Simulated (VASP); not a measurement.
# The crystal structure of CuBiSeO

CuBiSeO, tetragonal, space group P4/nmm (No. 129); a = 3.935 Å and c = 8.989 Å. This is the relaxed structure, by rev-vdW-DF2 in VASP.

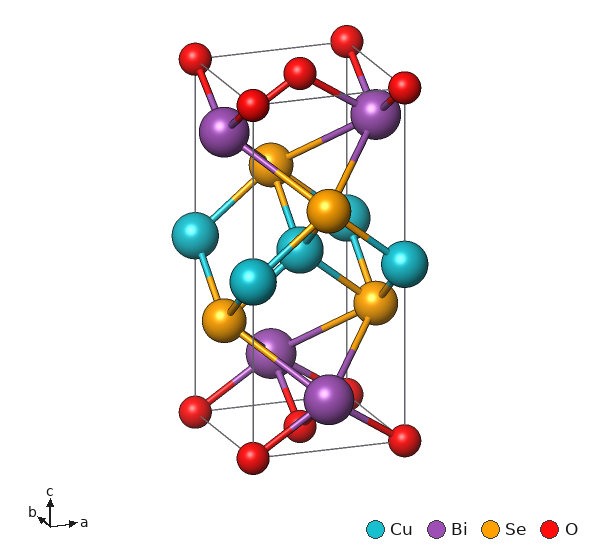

The picture shows more atoms than one cell owns: a corner is shared by eight cells, an edge by four and a face by two. That gives:

| element | place | drawn | share of each | atoms |
| --- | --- | --- | --- | --- |
| Cu | on an edge | 4 | 1/4 | 1 |
| Cu | inside | 1 | 1 | 1 |
| Bi | on a face | 4 | 1/2 | 2 |
| Se | on a face | 4 | 1/2 | 2 |
| O | at a corner | 8 | 1/8 | 1 |
| O | on a face | 2 | 1/2 | 1 |

So the cell holds 2 Cu, 2 Bi, 2 Se and 2 O, which is two formula units of CuBiSeO.

Its volume is 139.19 Å³ and the atoms in it weigh 734.99 u, so the density is 734.99 × 1.6605 / 139.19 = 8.77 g/cm³.

Cost of the run (VASP, cell relaxation, rev-vdW-DF2, CuBiSeO, 8 atoms, k-mesh 5×5×2, cutoff 560 eV): 7.7 min of wall time on 8 MPI ranks of Intel Xeon Platinum 8259CL at 2.50GHz (Skylake/Cascade Lake), shared host.
